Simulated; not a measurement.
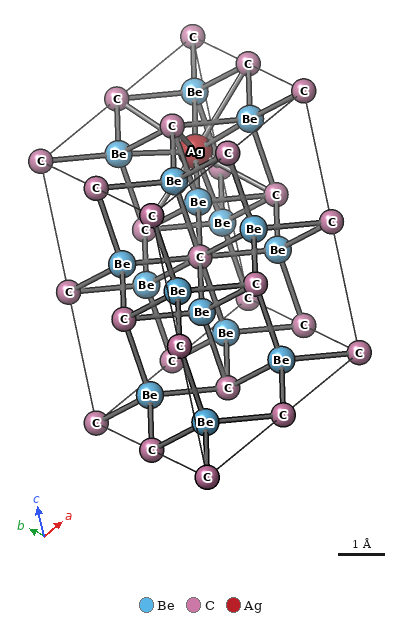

The starting structure (ball-and-stick view of the cell of the calculation, seen slightly off an axis).

# Be₁₆AgC₈ (charge +1): geometry relaxation (part 1 of 3)

System: Be₁₆AgC₈ (defect cell, 25 atoms in the cell, total charge +1).
Method: DFT PBE, scalar-relativistic, plane waves, PAW, no spin polarisation.

The structure derives from a Materials Project entry. It belongs to a series of runs on one base structure; here: Ag interstitial, charge +1, atoms relaxed.

## Input
```yaml
crystal:
  lattice:
    - [0.0, 4.3283951478, -4.3283951478]
    - [4.3283951478, 4.3283951478, 0.0]
    - [4.3283951478, 0.0, -4.3283951478]
  atoms:
    - { symbol: Be, position: [0.125, 0.125, 0.125] }
    - { symbol: Be, position: [0.125, 0.625, 0.125] }
    - { symbol: Be, position: [0.625, 0.125, 0.125] }
    - { symbol: Be, position: [0.625, 0.625, 0.125] }
    - { symbol: Be, position: [0.125, 0.125, 0.625] }
    - { symbol: Be, position: [0.125, 0.625, 0.625] }
    - { symbol: Be, position: [0.625, 0.125, 0.625] }
    - { symbol: Be, position: [0.625, 0.625, 0.625] }
    - { symbol: Be, position: [0.375, 0.375, 0.375] }
    - { symbol: Be, position: [0.375, 0.875, 0.375] }
    - { symbol: Be, position: [0.875, 0.375, 0.375] }
    - { symbol: Be, position: [0.875, 0.875, 0.375] }
    - { symbol: Be, position: [0.375, 0.375, 0.875] }
    - { symbol: Be, position: [0.375, 0.875, 0.875] }
    - { symbol: Be, position: [0.875, 0.375, 0.875] }
    - { symbol: Be, position: [0.875, 0.875, 0.875] }
    - { symbol: C, position: [0.5, 0.5, 0.0] }
    - { symbol: C, position: [0.5, 0.0, 0.0] }
    - { symbol: C, position: [1.0, 0.5, 0.0] }
    - { symbol: C, position: [1.0, 0.0, 0.0] }
    - { symbol: C, position: [0.5, 0.5, 0.5] }
    - { symbol: C, position: [0.5, 0.0, 0.5] }
    - { symbol: C, position: [1.0, 0.5, 0.5] }
    - { symbol: C, position: [1.0, 0.0, 0.5] }
    - { symbol: Ag, position: [0.7473736193, 0.7648706071, 0.7306489157] }
total_charge: 1
basis:
  ecutwfc: 420
  xc_grid: 2
kpoints:
  mp_grid: { grid: [3, 3, 3], shift: [0.0, 0.0, 0.0] }
hamiltonian:
  xc: pbe
scf:
  occupations: { method: gaussian, width: 0.02 }
output:
  forces: true
  stress: false
  eigenvalues: true
  write_density: true
  write_potential: true
  elf: true
  volumetric_format: npy
relax:
  adjacent_minimum: "off"
  f_tol: 0.02
  max_steps: 60
```

Run on 4 threads of Arm Neoverse V1, 24 GiB of memory available, shared host.

Launch command:
```bash
dft run input.yaml --threads 4 --pin off --max-ram 8192MiB --backend cpu --events-out ev --progress --plain --runs-dir out
```

## Log
```
Engine: dft, aarch64-unknown-linux-gnu
Pseudopotentials: kind: paw
Pseudopotential: Be, paw, valence charge 2, recommended cutoff 420 eV (normal), Be.paw
Pseudopotential: C, paw, valence charge 4, recommended cutoff 420 eV (normal), C.paw
Pseudopotential: Ag, paw, valence charge 19, recommended cutoff 420 eV (normal), Ag.paw
Functional definition: PBE
  parameter kappa = 0.804
  parameter beta = 0.06672455060314922
  exchange = pbe_x(kappa = kappa, mu = beta*pi^2/3)
  correlation = pbe_c(beta = beta)
Crystal: 25 atoms, lattice volume = 162.185 Å³
Basis set: ecut = 420 eV, 3143 PW (Γ), exchange–correlation on 90×90×90 points (8 copies of the dense FFT grid, shifted against one another)
Bands: 66, of which v1, the nominal top of the filled ones, is band 41 counted from 1 (40 counted from 0)
Symmetry: 1 space group operations
Space group: P1 (ITA 1), of the structure as read, at distance tolerance 5.5e-5 Å
k-points: 14 of 27 (time reversal used)
Non-local potential: Be, projectors of the file, l = 0: 2, l = 1: 2, l = 2: 1
Non-local potential: C, projectors of the file, l = 0: 2, l = 1: 2, l = 2: 1
Non-local potential: Ag, projectors of the file, l = 0: 3, l = 1: 2, l = 2: 2, l = 3: 1
PAW form: soft (Blöchl's): semilocal exchange-correlation on the pseudo side does not see the compensation charge
PAW one-centre angular grid: Be, 110 points (default); XC on 64 Gauss nodes
PAW one-centre angular grid: C, 110 points (default); XC on 64 Gauss nodes
PAW one-centre angular grid: Ag, 590 points (default); XC on 64 Gauss nodes
Initial density: superposition of atomic densities (neutral atoms scaled as one to the charged cell's electrons: chi_scale 0, normalization atom), corrected by the library's trained network
Initial wavefunctions: pseudopotential atomic-orbital guess
Functional: x = pbe(κ = 0.804, μ = 0.2195149727645171), c = pbe(β = 0.06672455060314922)
SCF iter   1: F=—  HF=-11083.581548 eV  |F-HF|=—  |Δ(HF+E_count)|=         —  Δρ=4.29e-2  dr2=4.89e0  ethr=1.77e-3  ⟨swp⟩=7.9  Hψ=5343  notcnv=0  defer=75
preconditioner: auto → Resta (q_TF=auto, 2.435 Å⁻¹)  ε∞=4.3  [insulator: Δε(μ)=1.208 eV  Ē_g=13.774 eV  σ=0.020 eV  W_gap=1.00  n_scr=50 (ndim 8)  ℏωp=25.1 eV  f_vac=0.000  D(μ)=0.00/eV (n_scr^D=0)  ε∞_Penn≈4.3]
SCF iter   2: F=—  HF=-11082.273650 eV  |F-HF|=—  |Δ(HF+E_count)|=    1.31e0  Δρ=7.41e-3  dr2=1.19e-1  ethr=1.77e-3  ⟨swp⟩=3.0  Hψ=1800  notcnv=0  defer=263
SCF iter   3: F=—  HF=-11082.244137 eV  |F-HF|=—  |Δ(HF+E_count)|=   2.95e-2  Δρ=3.57e-3  dr2=1.94e-2  ethr=1.45e-4  ⟨swp⟩=2.7  Hψ=1307  notcnv=0  defer=263
SCF iter   4: F=—  HF=-11082.241515 eV  |F-HF|=—  |Δ(HF+E_count)|=   2.62e-3  Δρ=6.10e-4  dr2=5.57e-4  ethr=2.37e-5  ⟨swp⟩=2.1  Hψ=1323  notcnv=0  defer=263
SCF iter   5: F=—  HF=-11082.241667 eV  |F-HF|=—  |Δ(HF+E_count)|=   1.52e-4  Δρ=1.54e-4  dr2=3.39e-5  ethr=6.79e-7  ⟨swp⟩=2.0  Hψ=1444  notcnv=0  defer=263
SCF iter   6: F=-11082.241674 eV  HF=-11082.241674 eV  |F-HF|=1.77e-7  |Δ(HF+E_count)|=   6.57e-6  Δρ=4.86e-5  dr2=3.97e-6  ethr=1.22e-8  ⟨swp⟩=20.6  Hψ=8647  notcnv=0
SCF 1 converged in 6 iterations: F = -11082.241674 eV  dr2 = 3.97e-6
  Residual-converged pass: ⟨swp⟩=1.0  Hψ=980  notcnv=0  max |occ|·‖R‖ = 7.0e-9 eV (tolerance 1.0e-8 eV)  dr2=3.97e-6  dr2_onsite=4.13e-7  max |Δocc| = 1.0e-313
  greatest PAW one-centre occupation: 1.001 electrons in one spin orbital (limit 2), on the Ag atom at site 24 (counted from 0), in its partial waves of l = 1
relax step   1: F+E_penalty+E_count = -11082.24167393 eV  Δ(F+E_penalty+E_count) = +0.000e0 eV  max|allowed force component| = 5.504e0 eV/Å  Δτ_max = 0.0000 Å  (6 SCF iters, dr2 threshold 1.00e-5 eV, accepted)
Initial density: handed on by an earlier stage of this run
Initial wavefunctions: those handed on with the density
iter 1 solved again at ethr=1.34e-3 eV; its pass at ethr=3.10e-3 eV (dr2=1.10e0 eV) is discarded
SCF iter   1: F=—  HF=-11086.761548 eV  |F-HF|=—  |Δ(HF+E_count)|=         —  Δρ=1.63e-2  dr2=1.10e0  ethr=1.34e-3  ⟨swp⟩=1.0  Hψ=3456  notcnv=0  defer=179
preconditioner: auto → Resta (q_TF=auto, 2.435 Å⁻¹)  ε∞=4.6  [insulator: Δε(μ)=0.876 eV  Ē_g=13.166 eV  σ=0.020 eV  W_gap=1.00  n_scr=50 (ndim 8)  ℏωp=25.1 eV  f_vac=0.000  D(μ)=0.00/eV (n_scr^D=0)  ε∞_Penn≈4.6]
SCF iter   2: F=—  HF=-11086.499558 eV  |F-HF|=—  |Δ(HF+E_count)|=   2.62e-1  Δρ=5.92e-3  dr2=1.16e-1  ethr=1.34e-3  ⟨swp⟩=2.0  Hψ=1026  notcnv=0  defer=179
SCF iter   3: F=—  HF=-11086.467560 eV  |F-HF|=—  |Δ(HF+E_count)|=   3.20e-2  Δρ=1.47e-3  dr2=3.57e-3  ethr=1.41e-4  ⟨swp⟩=2.3  Hψ=1598  notcnv=0  defer=253
SCF iter   4: F=—  HF=-11086.467041 eV  |F-HF|=—  |Δ(HF+E_count)|=   5.19e-4  Δρ=5.34e-4  dr2=3.58e-4  ethr=4.35e-6  ⟨swp⟩=2.1  Hψ=1031  notcnv=0  defer=253
SCF iter   5: F=—  HF=-11086.466987 eV  |F-HF|=—  |Δ(HF+E_count)|=   5.38e-5  Δρ=1.54e-4  dr2=3.41e-5  ethr=1.22e-7  ⟨swp⟩=16.9  Hψ=8266  notcnv=0
SCF iter   6: F=-11086.466980 eV  HF=-11086.466979 eV  |F-HF|=8.37e-8  |Δ(HF+E_count)|=   7.85e-6  Δρ=2.61e-5  dr2=7.33e-7  ethr=4.15e-8  ⟨swp⟩=11.3  Hψ=7337  notcnv=0
SCF 2 converged in 6 iterations: F = -11086.466980 eV  dr2 = 7.33e-7
  greatest PAW one-centre occupation: 1.000 electrons in one spin orbital (limit 2), on the Ag atom at site 24 (counted from 0), in its partial waves of l = 0
relax step   2: F+E_penalty+E_count = -11086.46697950 eV  Δ(F+E_penalty+E_count) = -4.225e0 eV  max|allowed force component| = 2.577e0 eV/Å  Δτ_max = 0.1050 Å  (6 SCF iters, dr2 threshold 1.00e-4 eV, accepted)
iter 1 solved again at ethr=1.85e-3 eV; its pass at ethr=3.10e-3 eV (dr2=1.52e0 eV) is discarded
SCF iter   1: F=—  HF=-11088.453589 eV  |F-HF|=—  |Δ(HF+E_count)|=         —  Δρ=1.83e-2  dr2=1.53e0  ethr=1.85e-3  ⟨swp⟩=1.0  Hψ=3441  notcnv=0  defer=170
preconditioner: auto → Resta (q_TF=auto, 2.435 Å⁻¹)  ε∞=4.7  [insulator: Δε(μ)=0.914 eV  Ē_g=13.006 eV  σ=0.020 eV  W_gap=1.00  n_scr=50 (ndim 8)  ℏωp=25.1 eV  f_vac=0.000  D(μ)=0.00/eV (n_scr^D=0)  ε∞_Penn≈4.7]
SCF iter   2: F=—  HF=-11088.079840 eV  |F-HF|=—  |Δ(HF+E_count)|=   3.74e-1  Δρ=7.05e-3  dr2=1.92e-1  ethr=1.85e-3  ⟨swp⟩=2.0  Hψ=1001  notcnv=0  defer=170
SCF iter   3: F=—  HF=-11088.026313 eV  |F-HF|=—  |Δ(HF+E_count)|=   5.35e-2  Δρ=1.68e-3  dr2=3.70e-3  ethr=2.34e-4  ⟨swp⟩=2.4  Hψ=1501  notcnv=0  defer=261
SCF iter   4: F=—  HF=-11088.025763 eV  |F-HF|=—  |Δ(HF+E_count)|=   5.50e-4  Δρ=6.00e-4  dr2=3.49e-4  ethr=4.51e-6  ⟨swp⟩=2.0  Hψ=1237  notcnv=0  defer=261
SCF iter   5: F=—  HF=-11088.025740 eV  |F-HF|=—  |Δ(HF+E_count)|=   2.29e-5  Δρ=1.54e-4  dr2=3.13e-5  ethr=1.22e-7  ⟨swp⟩=16.2  Hψ=7877  notcnv=0
SCF iter   6: F=-11088.025736 eV  HF=-11088.025736 eV  |F-HF|=4.06e-8  |Δ(HF+E_count)|=   4.49e-6  Δρ=2.82e-5  dr2=1.13e-6  ethr=3.81e-8  ⟨swp⟩=11.0  Hψ=6889  notcnv=0
SCF 3 converged in 6 iterations: F = -11088.025736 eV  dr2 = 1.13e-6
relax step   3: F+E_penalty+E_count = -11088.02573581 eV  Δ(F+E_penalty+E_count) = -1.559e0 eV  max|allowed force component| = 5.142e-1 eV/Å  Δτ_max = 0.1122 Å  (6 SCF iters, dr2 threshold 1.00e-4 eV, accepted)
SCF iter   1: F=—  HF=-11088.014651 eV  |F-HF|=—  |Δ(HF+E_count)|=         —  Δρ=6.74e-3  dr2=5.80e-2  ethr=2.63e-3  ⟨swp⟩=4.0  Hψ=1902  notcnv=0  defer=252
preconditioner: auto → Resta (q_TF=auto, 2.435 Å⁻¹)  ε∞=4.7  [insulator: Δε(μ)=0.916 eV  Ē_g=13.039 eV  σ=0.020 eV  W_gap=1.00  n_scr=50 (ndim 8)  ℏωp=25.1 eV  f_vac=0.000  D(μ)=0.00/eV (n_scr^D=0)  ε∞_Penn≈4.7]
SCF iter   2: F=—  HF=-11087.995623 eV  |F-HF|=—  |Δ(HF+E_count)|=   1.90e-2  Δρ=3.03e-3  dr2=1.20e-2  ethr=7.07e-5  ⟨swp⟩=3.0  Hψ=1649  notcnv=0  defer=261
SCF iter   3: F=—  HF=-11087.991599 eV  |F-HF|=—  |Δ(HF+E_count)|=   4.02e-3  Δρ=4.85e-4  dr2=2.97e-4  ethr=1.46e-5  ⟨swp⟩=2.0  Hψ=1224  notcnv=0  defer=261
SCF iter   4: F=—  HF=-11087.991556 eV  |F-HF|=—  |Δ(HF+E_count)|=   4.31e-5  Δρ=1.36e-4  dr2=2.01e-5  ethr=3.63e-7  ⟨swp⟩=2.3  Hψ=1165  notcnv=0  defer=261
SCF iter   5: F=-11087.991554 eV  HF=-11087.991554 eV  |F-HF|=3.88e-7  |Δ(HF+E_count)|=   1.68e-6  Δρ=2.91e-5  dr2=1.08e-6  ethr=2.01e-8  ⟨swp⟩=16.6  Hψ=7356  notcnv=0
SCF 4 converged in 5 iterations: F = -11087.991554 eV  dr2 = 1.08e-6
relax step   4: F+E_penalty+E_count = -11087.99155386 eV  Δ(F+E_penalty+E_count) = +3.418e-2 eV  max|allowed force component| = 8.628e-1 eV/Å  Δτ_max = 0.0384 Å  (5 SCF iters, dr2 threshold 1.65e-5 eV, rejected (line search))
SCF iter   1: F=—  HF=-11088.074143 eV  |F-HF|=—  |Δ(HF+E_count)|=         —  Δρ=4.75e-3  dr2=3.75e-2  ethr=3.14e-4  ⟨swp⟩=3.4  Hψ=1903  notcnv=0  defer=261
preconditioner: auto → Resta (q_TF=auto, 2.435 Å⁻¹)  ε∞=4.7  [insulator: Δε(μ)=0.988 eV  Ē_g=13.016 eV  σ=0.020 eV  W_gap=1.00  n_scr=50 (ndim 8)  ℏωp=25.1 eV  f_vac=0.000  D(μ)=0.00/eV (n_scr^D=0)  ε∞_Penn≈4.7]
SCF iter   2: F=—  HF=-11088.063089 eV  |F-HF|=—  |Δ(HF+E_count)|=   1.11e-2  Δρ=2.17e-3  dr2=6.69e-3  ethr=4.57e-5  ⟨swp⟩=2.1  Hψ=1169  notcnv=0  defer=261
SCF iter   3: F=—  HF=-11088.060788 eV  |F-HF|=—  |Δ(HF+E_count)|=   2.30e-3  Δρ=3.59e-4  dr2=1.67e-4  ethr=8.16e-6  ⟨swp⟩=2.1  Hψ=1080  notcnv=0  defer=261
SCF iter   4: F=—  HF=-11088.060772 eV  |F-HF|=—  |Δ(HF+E_count)|=   1.61e-5  Δρ=1.26e-4  dr2=2.62e-5  ethr=2.03e-7  ⟨swp⟩=2.0  Hψ=1223  notcnv=0  defer=261
SCF iter   5: F=—  HF=-11088.060807 eV  |F-HF|=—  |Δ(HF+E_count)|=   3.47e-5  Δρ=4.16e-5  dr2=2.31e-6  ethr=3.20e-8  ⟨swp⟩=2.0  Hψ=1223  notcnv=0  defer=261
SCF iter   6: F=—  HF=-11088.060806 eV  |F-HF|=—  |Δ(HF+E_count)|=   2.71e-7  Δρ=1.25e-5  dr2=2.00e-7  ethr=2.82e-9  ⟨swp⟩=2.0  Hψ=1223  notcnv=0  defer=261
SCF iter   7: F=-11088.060806 eV  HF=-11088.060806 eV  |F-HF|=2.97e-9  |Δ(HF+E_count)|=   2.24e-8  Δρ=2.60e-6  dr2=9.09e-9  ethr=1.22e-10  ⟨swp⟩=14.5  Hψ=6272  notcnv=0
SCF 5 converged in 7 iterations: F = -11088.060806 eV  dr2 = 9.09e-9
relax step   5: F+E_penalty+E_count = -11088.06080639 eV  Δ(F+E_penalty+E_count) = -3.507e-2 eV  max|allowed force component| = 1.458e-1 eV/Å  Δτ_max = 0.0189 Å  (7 SCF iters, accepted)
SCF iter   1: F=—  HF=-11088.078112 eV  |F-HF|=—  |Δ(HF+E_count)|=         —  Δρ=6.09e-3  dr2=2.66e-2  ethr=7.34e-4  ⟨swp⟩=3.5  Hψ=2055  notcnv=0  defer=261
preconditioner: auto → Resta (q_TF=auto, 2.435 Å⁻¹)  ε∞=4.7  [insulator: Δε(μ)=0.966 eV  Ē_g=13.018 eV  σ=0.020 eV  W_gap=1.00  n_scr=50 (ndim 8)  ℏωp=25.1 eV  f_vac=0.000  D(μ)=0.00/eV (n_scr^D=0)  ε∞_Penn≈4.7]
SCF iter   2: F=—  HF=-11088.068900 eV  |F-HF|=—  |Δ(HF+E_count)|=   9.21e-3  Δρ=2.50e-3  dr2=4.76e-3  ethr=3.24e-5  ⟨swp⟩=2.0  Hψ=1684  notcnv=0  defer=261
SCF iter   3: F=—  HF=-11088.067736 eV  |F-HF|=—  |Δ(HF+E_count)|=   1.16e-3  Δρ=4.30e-4  dr2=1.96e-4  ethr=5.81e-6  ⟨swp⟩=2.0  Hψ=1239  notcnv=0  defer=261
SCF iter   4: F=—  HF=-11088.067803 eV  |F-HF|=—  |Δ(HF+E_count)|=   6.65e-5  Δρ=1.61e-4  dr2=3.66e-5  ethr=2.39e-7  ⟨swp⟩=2.0  Hψ=1237  notcnv=0  defer=261
SCF iter   5: F=—  HF=-11088.067794 eV  |F-HF|=—  |Δ(HF+E_count)|=   8.81e-6  Δρ=3.23e-5  dr2=1.53e-6  ethr=4.46e-8  ⟨swp⟩=2.0  Hψ=1237  notcnv=0  defer=261
SCF iter   6: F=-11088.067794 eV  HF=-11088.067794 eV  |F-HF|=2.48e-8  |Δ(HF+E_count)|=   1.53e-7  Δρ=1.09e-5  dr2=1.44e-7  ethr=1.62e-9  ⟨swp⟩=14.8  Hψ=6725  notcnv=0
SCF 6 converged in 6 iterations: F = -11088.067794 eV  dr2 = 1.44e-7
relax step   6: F+E_penalty+E_count = -11088.06779391 eV  Δ(F+E_penalty+E_count) = -6.988e-3 eV  max|allowed force component| = 9.083e-3 eV/Å  Δτ_max = 0.0646 Å  (6 SCF iters, dr2 threshold 1.33e-6 eV, accepted)
iter 1 solved again at ethr=1.78e-10 eV; its pass at ethr=3.10e-3 eV (dr2=1.46e-7 eV) is discarded
SCF iter   1: F=—  HF=-11088.067803 eV  |F-HF|=—  |Δ(HF+E_count)|=         —  Δρ=1.10e-5  dr2=1.47e-7  ethr=1.78e-10  ⟨swp⟩=1.0  Hψ=2240  notcnv=0
preconditioner: auto → Resta (q_TF=auto, 2.435 Å⁻¹)  ε∞=4.7  [insulator: Δε(μ)=0.962 eV  Ē_g=13.007 eV  σ=0.020 eV  W_gap=1.00  n_scr=50 (ndim 8)  ℏωp=25.1 eV  f_vac=0.000  D(μ)=0.00/eV (n_scr^D=0)  ε∞_Penn≈4.7]
SCF iter   2: F=-11088.067794 eV  HF=-11088.067794 eV  |F-HF|=1.02e-9  |Δ(HF+E_count)|=   9.37e-6  Δρ=5.89e-6  dr2=4.14e-8  ethr=1.22e-10  ⟨swp⟩=5.9  Hψ=4411  notcnv=0
SCF 7 converged in 2 iterations: F = -11088.067794 eV  dr2 = 4.14e-8
relax step   7: F+E_penalty+E_count = -11088.06779393 eV  Δ(F+E_penalty+E_count) = -2.568e-8 eV  max|allowed force component| = 9.103e-3 eV/Å  Δτ_max = 0.0000 Å  (2 SCF iters, accepted)
```

Timing: the PBE relaxation behind this (25 atoms in its input) took 45 s on 4 threads of Arm Neoverse V1. The machine was shared with other jobs. The program was a development build.
